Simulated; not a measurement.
Single-point calculation, with input and output: YbFeGe (part 1 of 3)

YbFeGe (6 atoms in the cell), computed with DFT r2SCAN, scalar-relativistic, plane waves, PAW; levels and slopes on a dense k mesh at the converged density, spin-polarised.

The structure derives from an entry of the Crystallography Open Database. Figures and captions count atoms from 1; the log counts them from 0 in places.

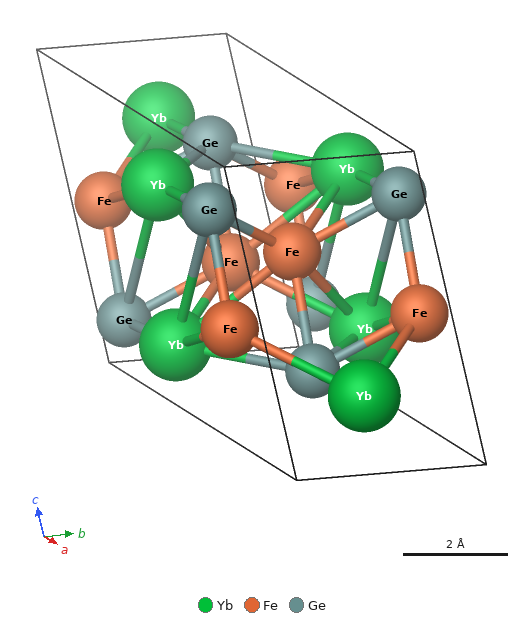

*The structure (ball-and-stick view of the cell 2 times as large as that of the calculation, set on its symmetry axes, seen slightly off an axis).*

**The input**
```yaml
crystal:
  lattice:
    - [5.3035, -1.952, 0.0]
    - [5.3035, 1.952, 0.0]
    - [-4.09526742, 0.0, 5.3216548]
  atoms:
    - { symbol: Yb, position: [0.4405, 0.4405, 0.22236], spin: 1.0 }
    - { symbol: Yb, position: [0.5595, 0.5595, 0.77764], spin: 1.0 }
    - { symbol: Fe, position: [0.19929, 0.19929, 0.59205], spin: 4.0 }
    - { symbol: Fe, position: [0.80071, 0.80071, 0.40795], spin: 4.0 }
    - { symbol: Ge, position: [0.15497, 0.15497, 0.19467] }
    - { symbol: Ge, position: [0.84503, 0.84503, 0.80533] }
basis:
  ecutwfc: 500
kpoints:
  mp_grid: { grid: [12, 12, 8] }
hamiltonian:
  xc: r2scan
  pseudopotentials: { kind: paw }
scf:
  occupations: { method: gaussian, width: 0.05 }
output:
  forces: true
  eigenvalues: true
  eigenstates:
    nscf_kmesh: { grid: [16, 16, 12] }
    top_band: c6
    de_dk: true
    localisation: true
  stress: true
  populations: true
checkpoint:
  write: ck
  compress: false
  write_wavefunctions: false
  write_every: 100000
magnetization:
  spin_polarized: true
```

Run as:
```bash
dft run input.yaml --threads 2 --pin off --max-ram 5120MiB --backend cpu --events-out ev --progress --plain --runs-dir out
```

**What the program printed**
```
Warning: where an SCF of this run starts from atoms to list the orders of its open shells, Yb (sites 0, 1, from 0) starts with 0.44 μB on its 4f shell and 0.44 μB on its 5d shell, in the place of the 1.00 μB that the deck gives it: its open shells can hold no more by Hund's first rule. To start from spheres of the given moment, type scf.initial_density.shell_occupations: []
Yb: projections on atomic orbitals take those of the free atom [Kr 4d10] 4f14 5s2 5p6 5d0 6s2, of charge +0.00 (hamiltonian.pseudopotentials.projection_atoms); the dataset's partial waves leave at most 1.5e-4 of an orbital's norm unspanned inside its sphere
Engine: dft, aarch64-unknown-linux-gnu
Pseudopotentials: kind: paw
Pseudopotential: Yb, paw, valence charge 24, recommended cutoff 500 eV (meta_gga), Yb.paw
Pseudopotential: Fe, paw, valence charge 16, recommended cutoff 500 eV (meta_gga), Fe.paw
Pseudopotential: Ge, paw, valence charge 14, recommended cutoff 500 eV (meta_gga), Ge.paw
Functional definition: r2SCAN
  parameter k0 = 0.174
  parameter k1 = 0.065
  parameter a1 = 4.9479
  exchange = r2scan_x(k0 = k0, k1 = k1, a1 = a1)
  correlation = r2scan_c
Crystal: 6 atoms, lattice volume = 110.184 Å³
Basis set: ecut = 500 eV, 2807 PW (Γ), exchange–correlation on 180×180×200 points (64 copies of the dense FFT grid, shifted against one another)
Bands: 71, of which v1, the nominal top of the filled ones, is band 54 counted from 1 (53 counted from 0)
Symmetry: 4 space group operations
Space group: C2/m (ITA 12), of the structure as read, at distance tolerance 4.8e-5 Å
Magnetic group: BNS 12.58 (UNI 65), of the structure as read, at distance tolerance 4.8e-5 Å
k-points: 320 of 1152
Non-local potential: Yb, projectors of the file, l = 0: 3, l = 1: 2, l = 2: 2, l = 3: 3
Non-local potential: Fe, projectors of the file, l = 0: 3, l = 1: 2, l = 2: 3, l = 3: 1
Non-local potential: Ge, projectors of the file, l = 0: 2, l = 1: 2, l = 2: 3, l = 3: 1
PAW form: soft (Blöchl's): semilocal exchange-correlation on the pseudo side does not see the compensation charge
PAW frozen core: Yb, regenerated for the run's functional (the file was generated under x = pbe(κ = 0.804, μ = 0.2195149727645171), c = pbe(β = 0.06672455060314922))
PAW frozen core: Fe, regenerated for the run's functional (the file was generated under x = pbe(κ = 0.804, μ = 0.2195149727645171), c = pbe(β = 0.06672455060314922))
PAW frozen core: Ge, regenerated for the run's functional (the file was generated under x = pbe(κ = 0.804, μ = 0.2195149727645171), c = pbe(β = 0.06672455060314922))
PAW one-centre angular grid: Yb, 2702 points (default); XC on 160 Gauss nodes
PAW one-centre angular grid: Fe, 590 points (default); XC on 160 Gauss nodes
PAW one-centre angular grid: Ge, 590 points (default); XC on 160 Gauss nodes
Initial density: superposition of atomic densities (chi_scale 0.1, normalization cell)
Starting moments: Σ|m| = 10 μB on 4 of 6 sites
Initial wavefunctions: pseudopotential atomic-orbital guess
Functional: x = r2scan, c = r2scan; τ floored in thin density (d = 2e-4 eV/Å³)
iter 1 solved again at ethr=1.95e-3 eV; its pass at ethr=3.10e-3 eV (dr2=2.11e0 eV) is discarded
```

Timing: the run behind this (6 atoms in its input) took 55 min of wall time on 2 threads of Arm Neoverse N1, with a peak memory of 4 GiB. The host was shared with other jobs. The program was a development build.
